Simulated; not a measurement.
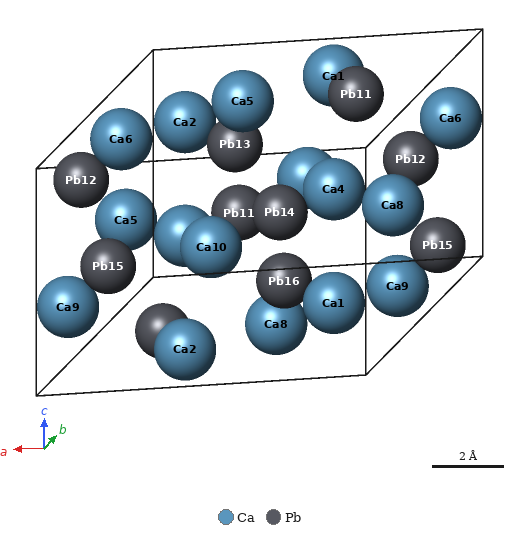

The input geometry (spheres-only view of the cell of the calculation, seen at an oblique angle; atoms are numbered from 1 in the order of the input).

# Field-gradient calculation, with input and output: Ca5Pb3

The run: field-gradient calculation of Ca5Pb3 (P6₃/mcm, 16 atoms in the cell). Method and program: DFT, r2SCAN, plane-wave PAW, default files, scalar-relativistic, frozen cores, no spin polarisation.

The structure derives from a Materials Project entry. It belongs to a series of runs on one base structure; here: functional r2SCAN. Figures and captions count atoms from 1; the log counts them from 0 in places.

## Input
```yaml
crystal:
  lattice:
    - [9.4251417811, 0.0, 0.0]
    - [-4.7125708906, 8.1624122167, 0.0]
    - [0.0, 0.0, 6.92773576]
  atoms:
    - { symbol: Ca, position: [0.3333333333, 0.6666666667, 0.0] }
    - { symbol: Ca, position: [0.6666666667, 0.3333333333, 0.0] }
    - { symbol: Ca, position: [0.6666666667, 0.3333333333, 0.5] }
    - { symbol: Ca, position: [0.3333333333, 0.6666666667, 0.5] }
    - { symbol: Ca, position: [0.72784216, 0.0, 0.75] }
    - { symbol: Ca, position: [0.0, 0.72784216, 0.75] }
    - { symbol: Ca, position: [0.27215784, 0.27215784, 0.75] }
    - { symbol: Ca, position: [0.27215784, 0.0, 0.25] }
    - { symbol: Ca, position: [0.0, 0.27215784, 0.25] }
    - { symbol: Ca, position: [0.72784216, 0.72784216, 0.25] }
    - { symbol: Pb, position: [0.38455839, 0.0, 0.75] }
    - { symbol: Pb, position: [0.0, 0.38455839, 0.75] }
    - { symbol: Pb, position: [0.61544161, 0.61544161, 0.75] }
    - { symbol: Pb, position: [0.61544161, 0.0, 0.25] }
    - { symbol: Pb, position: [0.0, 0.61544161, 0.25] }
    - { symbol: Pb, position: [0.38455839, 0.38455839, 0.25] }
kpoints:
  mp_grid: { grid: [4, 4, 5] }
scf:
  occupations: { method: fermi_dirac, width: 0.05 }
hamiltonian:
  xc: r2scan
  pseudopotentials: { kind: paw, frozen_core: stored }
output:
  forces: true
  stress: true
  populations: true
  efg: { quadrupole_moments_barn: { Ca: -0.0408 } }
```

Machine: 1 thread of Intel Xeon @ 2.90GHz (Ice Lake), 64 GiB of memory available, shared host.

Launched with:
```bash
dft run input.yaml --threads 1 --pin off --max-ram 3072MiB --backend cpu --events-out ev --progress --plain --runs-dir out
```

## Log
```
Pb: output.efg is read without spin–orbit coupling, which moves field gradients at and beside such atoms by some per cent and up to a factor of two; PAW files take it under magnetization.noncollinear and magnetization.spin_orbit
Engine: dft, x86_64-unknown-linux-gnu
Pseudopotentials: kind: paw
Pseudopotential: Ca, paw, valence charge 10, recommended cutoff 500 eV (meta_gga), Ca.paw
Pseudopotential: Pb, paw, valence charge 14, recommended cutoff 500 eV (meta_gga), Pb.paw
Functional definition: r2SCAN
  parameter k0 = 0.174
  parameter k1 = 0.065
  parameter a1 = 4.9479
  exchange = r2scan_x(k0 = k0, k1 = k1, a1 = a1)
  correlation = r2scan_c
Crystal: 16 atoms, lattice volume = 532.964 Å³
Basis set: ecut = 500 eV, 13561 PW (Γ), exchange–correlation on 288×288×216 points (64 copies of the dense FFT grid, shifted against one another)
Bands: 111, of which v1, the nominal top of the filled ones, is band 92 counted from 1 (91 counted from 0)
Symmetry: 24 space group operations
Space group: P63/mcm (ITA 193), of the structure as read, at distance tolerance 8.1e-5 Å
k-points: 12 of 80
Non-local potential: Ca, projectors of the file, l = 0: 3, l = 1: 2, l = 2: 2
Non-local potential: Pb, projectors of the file, l = 0: 2, l = 1: 2, l = 2: 2, l = 3: 2
PAW form: soft (Blöchl's): semilocal exchange-correlation on the pseudo side does not see the compensation charge
PAW frozen core: Ca, as the file was generated: the input asks for it (`frozen_core: stored`)
PAW frozen core: Pb, as the file was generated: the input asks for it (`frozen_core: stored`)
PAW one-centre angular grid: Ca, 302 points (default); XC on 160 Gauss nodes
PAW one-centre angular grid: Pb, 590 points (default); XC on 160 Gauss nodes
Initial density: superposition of atomic densities (neutral atoms: chi_scale 0, normalization atom), corrected by the library's trained network
Initial wavefunctions: pseudopotential atomic-orbital guess
Functional: x = r2scan, c = r2scan; τ floored in thin density (d = 2e-4 eV/Å³)
SCF iter   1: F=—  HF=-89752.366644 eV  |F-HF|=—  |Δ(HF+E_count)|=         —  Δρ=5.94e-3  dr2=4.72e-1  dr2_τ=8.28e-2  ethr=1.77e-3  ⟨swp⟩=10.5  Hψ=6791  notcnv=0  defer=20
preconditioner: auto → Kerker (q_TF=auto, 2.285 Å⁻¹)  [metal: Δε(μ)=0.015 eV  Ē_g=5.416 eV  σ=0.050 eV  W_gap=0.08  n_scr=118 (ndim 8)  ℏωp=10.7 eV  f_vac=0.001  D(μ)=11.50/eV (n_scr^D=70)]
SCF iter   2: F=—  HF=-89752.748413 eV  |F-HF|=—  |Δ(HF+E_count)|=   3.82e-1  Δρ=3.53e-3  dr2=2.04e-1  dr2_τ=1.29e-3  ethr=2.56e-4  ⟨swp⟩=3.0  Hψ=1973  notcnv=0  defer=110
SCF iter   3: F=—  HF=-89752.716426 eV  |F-HF|=—  |Δ(HF+E_count)|=   3.20e-2  Δρ=8.56e-4  dr2=1.79e-2  dr2_τ=4.74e-4  ethr=1.11e-4  ⟨swp⟩=3.1  Hψ=1672  notcnv=0  defer=110
SCF iter   4: F=—  HF=-89752.717845 eV  |F-HF|=—  |Δ(HF+E_count)|=   1.42e-3  Δρ=3.58e-4  dr2=2.91e-3  dr2_τ=1.79e-5  ethr=9.71e-6  ⟨swp⟩=2.7  Hψ=1985  notcnv=0  defer=110
SCF iter   5: F=—  HF=-89752.718162 eV  |F-HF|=—  |Δ(HF+E_count)|=   3.17e-4  Δρ=1.89e-4  dr2=7.37e-4  dr2_τ=8.87e-6  ethr=1.58e-6  ⟨swp⟩=2.7  Hψ=1868  notcnv=0  defer=110
SCF iter   6: F=—  HF=-89752.718232 eV  |F-HF|=—  |Δ(HF+E_count)|=   6.97e-5  Δρ=1.01e-4  dr2=2.17e-4  dr2_τ=1.62e-6  ethr=4.00e-7  ⟨swp⟩=2.0  Hψ=1493  notcnv=0  defer=110
SCF iter   7: F=—  HF=-89752.718285 eV  |F-HF|=—  |Δ(HF+E_count)|=   5.31e-5  Δρ=4.12e-5  dr2=2.73e-5  dr2_τ=3.31e-7  ethr=1.18e-7  ⟨swp⟩=2.0  Hψ=1417  notcnv=0  defer=110
SCF iter   8: F=—  HF=-89752.718322 eV  |F-HF|=—  |Δ(HF+E_count)|=   3.66e-5  Δρ=1.43e-5  dr2=2.90e-6  dr2_τ=9.87e-8  ethr=1.49e-8  ⟨swp⟩=2.0  Hψ=2323  notcnv=0  defer=110
SCF iter   9: F=—  HF=-89752.718323 eV  |F-HF|=—  |Δ(HF+E_count)|=   9.78e-7  Δρ=5.75e-6  dr2=3.30e-7  dr2_τ=1.35e-8  ethr=1.58e-9  ⟨swp⟩=2.0  Hψ=2218  notcnv=0  defer=110
SCF iter  10: F=-89752.718323 eV  HF=-89752.718323 eV  |F-HF|=1.04e-8  |Δ(HF+E_count)|=   1.08e-7  Δρ=1.69e-6  dr2=2.53e-8  dr2_τ=4.54e-10  ethr=5.43e-11  ⟨swp⟩=15.6  Hψ=7216  notcnv=0
SCF 1 converged in 10 iterations: F = -89752.718323 eV  dr2 = 2.53e-8
  greatest PAW one-centre occupation: 0.995 electrons in one spin orbital (limit 2), on the Ca atom at site 9 (counted from 0), in its partial waves of l = 0
```

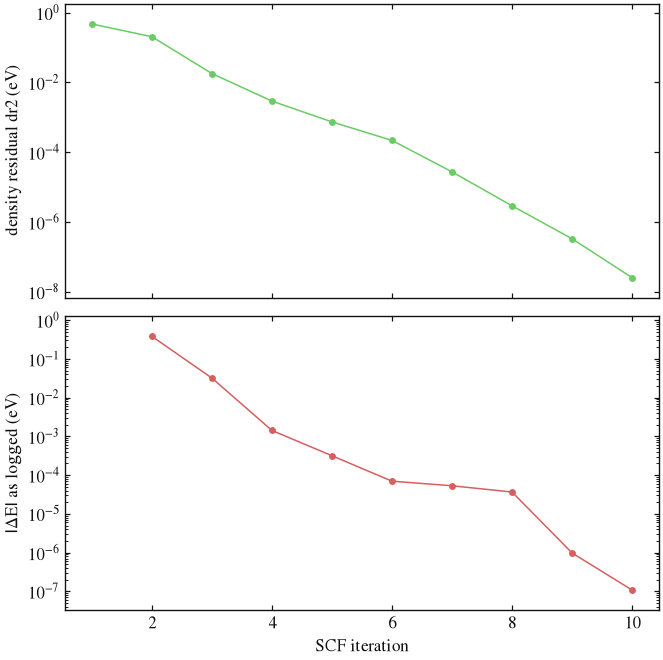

Convergence of the self-consistent field: density residual dr2 and size of the energy change against the SCF iteration. The residual falls at every step.

```
SCF converged after 10 iterations
Free energy (F): -89752.718323 eV
Harris-Foulkes:  -89752.718323 eV  (|F-HF|=1.04e-8)
Internal energy: -89752.625582 eV  (E = F + TS)
E sigma→0 (E₀):  -89752.671953 eV
Entropy (-TS):   -0.092740 eV (-5.796 meV/atom)
Fermi energy:    7.432926 eV
--- Per-component energies (eV) ---
  E_band       = -2031.689507
  E_kinetic    = 4522.592288
  E_local      = -15596.484129  (includes V_loc(G=0)·N_el)
  E_nonlocal   = 2731.430395
  E_hartree    = 5822.340332
  E_xc         = -2605.322951
  E_vxc        = -2797.753281  (∫ρ·V_xc dr)
  E_paw        = -71265.204982  (= ΣΔE_a)
  E_vpaw       = -2717.920625  (= ΣTr[D̂ρ^β])
  E_aug_tail   = 0.000073  (compensation charges beyond the density's cutoff)
  E_vtau       = 181.770169  (kinetic-family band-sum trace: ∫τ·v_τ [+ j·A + Jᵃ·Aᵃ] dr)
  E_ewald      = -13361.976608
  E_smearing   = -0.092740  (= −TS)
  E_closure    = -0.000000  (closes the sum)
  Σ components = -89752.718323   (vs F -89752.718323, Δ=0.00e0)
--- Forces (eV/Å), atoms counted from 1 ---
  atom   1  Ca    -0.00000000    -0.00000000     0.00000000
  atom   2  Ca     0.00000000     0.00000000     0.00000000
  atom   3  Ca     0.00000000     0.00000000     0.00000000
  atom   4  Ca    -0.00000000    -0.00000000     0.00000000
  atom   5  Ca     0.00061893     0.00000000     0.00000000
  atom   6  Ca    -0.00030946     0.00053601     0.00000000
  atom   7  Ca    -0.00030946    -0.00053601     0.00000000
  atom   8  Ca    -0.00061893    -0.00000000     0.00000000
  atom   9  Ca     0.00030946    -0.00053601     0.00000000
  atom  10  Ca     0.00030946     0.00053601     0.00000000
  atom  11  Pb    -0.01135198    -0.00000000     0.00000000
  atom  12  Pb     0.00567599    -0.00983110     0.00000000
  atom  13  Pb     0.00567599     0.00983110     0.00000000
  atom  14  Pb     0.01135198     0.00000000     0.00000000
  atom  15  Pb    -0.00567599     0.00983110     0.00000000
  atom  16  Pb    -0.00567599    -0.00983110     0.00000000
  max |Σ_I F_I| component: 1.13e-17 eV/Å
--- Stress (GPa, compression-positive) ---
       -0.136669      -0.000000      -0.000000
       -0.000000      -0.136669       0.000000
       -0.000000       0.000000      -0.147266
  P = ⅓ Tr σ = -0.1402 GPa (-1.402 kbar)
--- PAW observables at the nuclei: V_zz in 10²¹ V/m², potentials from the cell's mean, atoms counted from 1 ---
  atom   1  Ca V_zz =    +0.241982   η = 0.0000   by run symmetry: allowed   C_q = -0.2387 MHz
            electrostatic potential = -2213.806217 V   contact ρ = none
  atom   2  Ca V_zz =    +0.241982   η = 0.0000   by run symmetry: allowed   C_q = -0.2387 MHz
            electrostatic potential = -2213.806217 V   contact ρ = none
  atom   3  Ca V_zz =    +0.241982   η = 0.0000   by run symmetry: allowed   C_q = -0.2387 MHz
            electrostatic potential = -2213.806217 V   contact ρ = none
  atom   4  Ca V_zz =    +0.241982   η = 0.0000   by run symmetry: allowed   C_q = -0.2387 MHz
            electrostatic potential = -2213.806217 V   contact ρ = none
  atom   5  Ca V_zz =    -2.394620   η = 0.0302   by run symmetry: allowed   C_q = +2.3624 MHz
            electrostatic potential = -2213.481246 V   contact ρ = none
  atom   6  Ca V_zz =    -2.394620   η = 0.0302   by run symmetry: allowed   C_q = +2.3624 MHz
            electrostatic potential = -2213.481246 V   contact ρ = none
  atom   7  Ca V_zz =    -2.394620   η = 0.0302   by run symmetry: allowed   C_q = +2.3624 MHz
            electrostatic potential = -2213.481246 V   contact ρ = none
  atom   8  Ca V_zz =    -2.394620   η = 0.0302   by run symmetry: allowed   C_q = +2.3624 MHz
            electrostatic potential = -2213.481246 V   contact ρ = none
  atom   9  Ca V_zz =    -2.394620   η = 0.0302   by run symmetry: allowed   C_q = +2.3624 MHz
            electrostatic potential = -2213.481246 V   contact ρ = none
  atom  10  Ca V_zz =    -2.394620   η = 0.0302   by run symmetry: allowed   C_q = +2.3624 MHz
            electrostatic potential = -2213.481246 V   contact ρ = none
  atom  11  Pb V_zz =   +42.585274   η = 0.6149   by run symmetry: allowed
            electrostatic potential = -17477.117950 V   contact ρ = none
  atom  12  Pb V_zz =   +42.585274   η = 0.6149   by run symmetry: allowed
            electrostatic potential = -17477.117950 V   contact ρ = none
  atom  13  Pb V_zz =   +42.585274   η = 0.6149   by run symmetry: allowed
            electrostatic potential = -17477.117950 V   contact ρ = none
  atom  14  Pb V_zz =   +42.585274   η = 0.6149   by run symmetry: allowed
            electrostatic potential = -17477.117950 V   contact ρ = none
  atom  15  Pb V_zz =   +42.585274   η = 0.6149   by run symmetry: allowed
            electrostatic potential = -17477.117950 V   contact ρ = none
  atom  16  Pb V_zz =   +42.585274   η = 0.6149   by run symmetry: allowed
            electrostatic potential = -17477.117950 V   contact ρ = none
--- Band table (eV; the first three rows and the last of 12) ---
  k-point 0: bands = ["-35.8635", "-35.8620", "-35.8620", "-35.8608", "-35.8608", "-35.8608", "-35.5690", "-35.5689", "-35.5476", "-35.5475", "-16.0307", "-16.0271", "-16.0203", "-16.0203", "-16.0199", "-16.0199", "-16.0157", "-16.0065", "-16.0065", "-15.9903", "-15.9903", "-15.9808", "-15.9569", "-15.9569", "-15.9504", "-15.9502", "-15.9502", "-15.9485", "-15.8473", "-15.8369", "-15.6996", "-15.6996", "-15.6994", "-15.6994", "-15.6739", "-15.6739", "-15.6735", "-15.6735", "-15.6088", "-15.6078", "-9.1624", "-9.1613", "-9.1565", "-9.1565", "-9.1558", "-9.1558", "-9.1521", "-9.1483", "-9.1483", "-9.1391", "-9.1212", "-9.1212", "-9.1147", "-9.1147", "-9.1068", "-9.1068", "-9.1047", "-9.1035", "-9.1023", "-9.1023", "-9.1007", "-9.1007", "-9.1004", "-9.0894", "-9.0887", "-9.0828", "-9.0828", "-9.0706", "-9.0706", "-9.0695", "-1.7322", "-1.0341", "-1.0341", "-0.5296", "-0.5296", "-0.4758", "4.2633", "4.8060", "5.3206", "5.3440", "5.3440", "5.9241", "5.9241", "5.9295", "5.9295", "6.5358", "6.5358", "6.5802", "7.0880", "7.0880", "7.1631", "7.2286", "7.2286", "8.0315", "8.4052", "8.5308", "8.7228", "8.9792", "8.9792", "9.3765", "9.3765", "9.3771", "9.3830", "9.6639", "10.0218", "10.0218", "10.1080", "10.2123", "10.2123", "10.2596", "10.2596"]
  k-point 1: bands = ["-35.8632", "-35.8619", "-35.8619", "-35.8611", "-35.8609", "-35.8609", "-35.5669", "-35.5669", "-35.5496", "-35.5496", "-16.0304", "-16.0282", "-16.0211", "-16.0211", "-16.0203", "-16.0203", "-16.0113", "-16.0055", "-16.0055", "-15.9932", "-15.9932", "-15.9840", "-15.9549", "-15.9549", "-15.9493", "-15.9491", "-15.9491", "-15.9466", "-15.8254", "-15.8176", "-15.6973", "-15.6973", "-15.6970", "-15.6970", "-15.6764", "-15.6764", "-15.6761", "-15.6761", "-15.6319", "-15.6314", "-9.1673", "-9.1627", "-9.1621", "-9.1621", "-9.1577", "-9.1577", "-9.1428", "-9.1393", "-9.1393", "-9.1361", "-9.1207", "-9.1207", "-9.1159", "-9.1159", "-9.1103", "-9.1103", "-9.1092", "-9.1075", "-9.1014", "-9.1014", "-9.0998", "-9.0998", "-9.0981", "-9.0902", "-9.0860", "-9.0809", "-9.0809", "-9.0710", "-9.0710", "-9.0708", "-1.6338", "-0.9803", "-0.9803", "-0.6261", "-0.5678", "-0.5678", "4.4059", "4.9953", "4.9953", "5.0490", "5.4471", "5.5906", "5.5906", "6.1607", "6.4921", "6.4921", "6.5756", "6.5756", "6.9258", "7.2010", "7.2010", "7.3312", "7.3312", "7.7328", "8.3618", "8.6273", "8.9309", "8.9473", "9.0117", "9.0117", "9.3006", "9.3006", "9.7097", "9.7381", "10.1721", "10.1721", "10.2216", "10.2216", "10.2393", "10.2393", "10.6138"]
  k-point 2: bands = ["-35.8626", "-35.8617", "-35.8616", "-35.8616", "-35.8612", "-35.8612", "-35.5616", "-35.5616", "-35.5550", "-35.5550", "-16.0298", "-16.0292", "-16.0219", "-16.0219", "-16.0212", "-16.0212", "-16.0029", "-16.0029", "-16.0022", "-15.9987", "-15.9987", "-15.9921", "-15.9509", "-15.9509", "-15.9485", "-15.9485", "-15.9470", "-15.9454", "-15.7668", "-15.7631", "-15.6926", "-15.6916", "-15.6910", "-15.6910", "-15.6909", "-15.6909", "-15.6828", "-15.6828", "-15.6827", "-15.6827", "-9.1691", "-9.1663", "-9.1647", "-9.1647", "-9.1619", "-9.1619", "-9.1292", "-9.1281", "-9.1274", "-9.1274", "-9.1199", "-9.1199", "-9.1181", "-9.1180", "-9.1180", "-9.1173", "-9.1173", "-9.1168", "-9.1002", "-9.1002", "-9.0996", "-9.0996", "-9.0951", "-9.0923", "-9.0804", "-9.0766", "-9.0766", "-9.0747", "-9.0728", "-9.0728", "-1.3597", "-0.9799", "-0.8420", "-0.8420", "-0.6818", "-0.6818", "4.8164", "4.8424", "4.8424", "5.0892", "5.0892", "5.4414", "5.7022", "5.8011", "6.3872", "6.7084", "6.7084", "6.7211", "6.8393", "6.8393", "7.4184", "7.4184", "7.5784", "7.5784", "8.4701", "8.5183", "9.0869", "9.0869", "9.1747", "9.1747", "9.3702", "9.5612", "9.8169", "9.8948", "10.1425", "10.1425", "10.1846", "10.1846", "10.3990", "10.5462", "10.5462"]
  k-point 11: bands = ["-35.8624", "-35.8617", "-35.8617", "-35.8617", "-35.8613", "-35.8613", "-35.5616", "-35.5616", "-35.5550", "-35.5550", "-16.0328", "-16.0306", "-16.0201", "-16.0192", "-16.0185", "-16.0179", "-16.0042", "-16.0034", "-16.0028", "-15.9979", "-15.9977", "-15.9934", "-15.9524", "-15.9516", "-15.9502", "-15.9486", "-15.9483", "-15.9444", "-15.7651", "-15.7640", "-15.6932", "-15.6928", "-15.6924", "-15.6905", "-15.6900", "-15.6892", "-15.6831", "-15.6829", "-15.6829", "-15.6827", "-9.1673", "-9.1661", "-9.1659", "-9.1640", "-9.1633", "-9.1629", "-9.1285", "-9.1280", "-9.1269", "-9.1253", "-9.1227", "-9.1203", "-9.1189", "-9.1186", "-9.1184", "-9.1171", "-9.1170", "-9.1168", "-9.1017", "-9.1012", "-9.1002", "-9.0998", "-9.0927", "-9.0919", "-9.0783", "-9.0767", "-9.0767", "-9.0735", "-9.0730", "-9.0727", "-1.1689", "-1.0040", "-0.9204", "-0.8439", "-0.7520", "-0.7403", "4.6942", "4.7053", "4.8996", "4.9914", "5.1427", "5.4047", "6.0456", "6.2980", "6.4460", "6.5609", "6.6085", "6.7485", "6.8906", "7.0495", "7.0829", "7.3142", "7.4586", "7.7216", "8.3868", "8.5819", "8.9571", "9.1175", "9.3707", "9.3890", "9.5686", "9.7237", "9.8976", "9.9299", "10.0084", "10.0767", "10.0810", "10.3109", "10.3183", "10.3818", "10.6818"]
--- Löwdin populations: 16 sites ---
  site symbol       q [e]
     0     Ca      8.4967
     1     Ca      8.4967
     2     Ca      8.4967
     3     Ca      8.4967
     4     Ca      8.5314
     5     Ca      8.5314
     6     Ca      8.5314
     7     Ca      8.5314
     8     Ca      8.5314
     9     Ca      8.5314
    10     Pb     15.9907
    11     Pb     15.9907
    12     Pb     15.9907
    13     Pb     15.9907
    14     Pb     15.9907
    15     Pb     15.9907
  spilling = 0.015655 (of n_electrons = 184.000000)
```

## File populations.tsv
```
# site	symbol	l	j	q
# orbitals = lowdin
# n_electrons = 184.000000
# spilling = 0.015655
0	Ca	0_3S	-	1.986840
0	Ca	0_4S	-	0.515185
0	Ca	1_3P	-	5.994697
1	Ca	0_3S	-	1.986840
1	Ca	0_4S	-	0.515185
1	Ca	1_3P	-	5.994697
2	Ca	0_3S	-	1.986840
2	Ca	0_4S	-	0.515185
2	Ca	1_3P	-	5.994697
3	Ca	0_3S	-	1.986840
3	Ca	0_4S	-	0.515185
3	Ca	1_3P	-	5.994697
4	Ca	0_3S	-	1.988670
4	Ca	0_4S	-	0.547819
4	Ca	1_3P	-	5.994894
5	Ca	0_3S	-	1.988670
5	Ca	0_4S	-	0.547819
5	Ca	1_3P	-	5.994894
6	Ca	0_3S	-	1.988670
6	Ca	0_4S	-	0.547819
6	Ca	1_3P	-	5.994894
7	Ca	0_3S	-	1.988670
7	Ca	0_4S	-	0.547819
7	Ca	1_3P	-	5.994894
8	Ca	0_3S	-	1.988670
8	Ca	0_4S	-	0.547819
8	Ca	1_3P	-	5.994894
9	Ca	0_3S	-	1.988670
9	Ca	0_4S	-	0.547819
9	Ca	1_3P	-	5.994894
10	Pb	0_6S	-	1.796315
10	Pb	1_6P	-	4.203570
10	Pb	2_5D	-	9.990837
11	Pb	0_6S	-	1.796315
11	Pb	1_6P	-	4.203570
11	Pb	2_5D	-	9.990837
12	Pb	0_6S	-	1.796315
12	Pb	1_6P	-	4.203570
12	Pb	2_5D	-	9.990837
13	Pb	0_6S	-	1.796315
13	Pb	1_6P	-	4.203570
13	Pb	2_5D	-	9.990837
14	Pb	0_6S	-	1.796315
14	Pb	1_6P	-	4.203570
14	Pb	2_5D	-	9.990837
15	Pb	0_6S	-	1.796315
15	Pb	1_6P	-	4.203570
15	Pb	2_5D	-	9.990837
```

## Summary

| quantity | value |
| --- | --- |
| outcome | converged |
| space group (tolerance 0.01 Å) | P6₃/mcm (193) |
| electrons treated | 184 |
| free energy | −89752.7183 eV |
| Fermi energy | 7.433 eV |
| pressure | −0.14 GPa |
| field gradient V_zz (10²¹ V/m²) | Ca 0.24, Ca 0.24, Ca 0.24, Ca 0.24, Ca −2.39, Ca −2.39, Ca −2.39, Ca −2.39 (the first 8 of 16 sites) |
| largest force (length of the vector), held atoms and coordinates included | 0.011 eV/Å |
| wall time | 85 s |
| peak memory | 2.2 GiB |

## Notes

Warnings of the run: the field gradients leave out spin–orbit coupling. Spin–orbit coupling is left out, which matters for Pb.
